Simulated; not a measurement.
# The crystal structure of Be₃N₂

Be₃N₂ in the cubic space group Ia3̄; a = 8.112 Å. Cell and atoms were relaxed with r²SCAN.

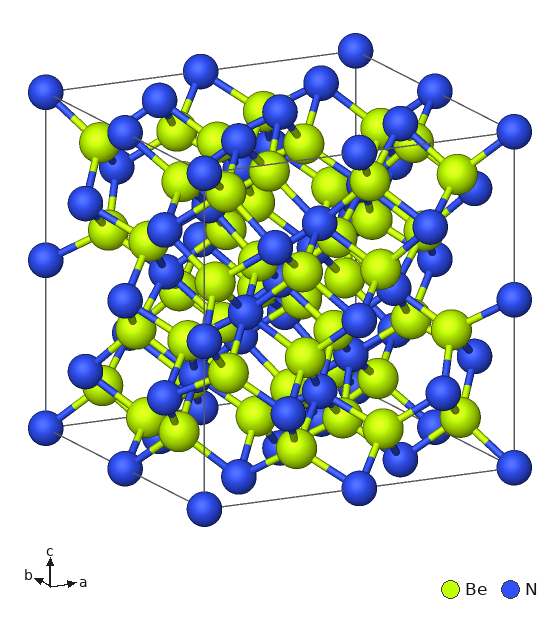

Thin lines mark the conventional cell.

Each Be has four N neighbours, 1.70–1.78 Å away, at the corners of a distorted tetrahedron. The BeN₄ tetrahedra share edges and corners with one another. Each N is bound to six Be. Taken together, the bonds run through the whole crystal in three dimensions.

The conventional cell holds 16 formula units in 533.9 Å³, which makes a density of 2.74 g/cm³. The run says nothing on whether this crystal structure is the stable one.

Measured cost: 33 s on 4 threads of Arm Neoverse V2, shared host (cell relaxation, r2SCAN, Be3N2, 40 atoms, k-mesh 5×5×5, cutoff 500 eV).
